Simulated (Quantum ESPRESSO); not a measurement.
# Electron–phonon coupling in Zr

Zirconium (Zr, space group P6₃/mmc, No. 194), a = 3.229 Å and c = 5.159 Å. Computed with PBE in Quantum ESPRESSO: phonons by linear response on 3 × 3 × 2 wavevectors, at the computed lattice constants.

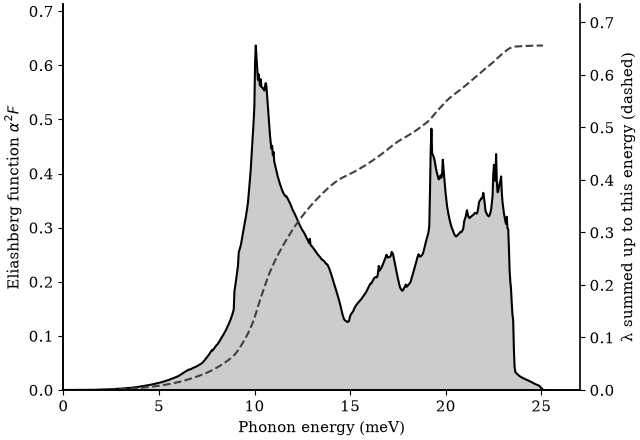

α²F counts the phonons at each energy, weighted by how strongly they scatter electrons at the Fermi level; λ is twice the integral of α²F(ω)/ω. The dashed line ends at λ = 0.66. Half of it comes from phonons under 12.4 meV. The logarithmic mean of the phonon energies, weighted by the coupling, is 13.0 meV.

Wall times in the study that this comes from, which may hold more runs than are used here (PBE, Zr, 2 atoms, k-mesh 15×15×8, cutoff 58 Ry, q-mesh 3×3×2), on shared hosts:

| program | run | hardware | wall time |
| --- | --- | --- | --- |
| Quantum ESPRESSO's ph.x | phonons by linear response | 8 MPI ranks of Intel Xeon at 2.70GHz | 48 min |
| Quantum ESPRESSO's matdyn.x | phonon density of states, Eliashberg function | 1 thread of Intel Xeon at 2.70GHz | 26 s |

Each time is that of one step. Some steps read the files of earlier runs, which need not all be listed here.

[This study's Quantum ESPRESSO runs used version 7.5.]
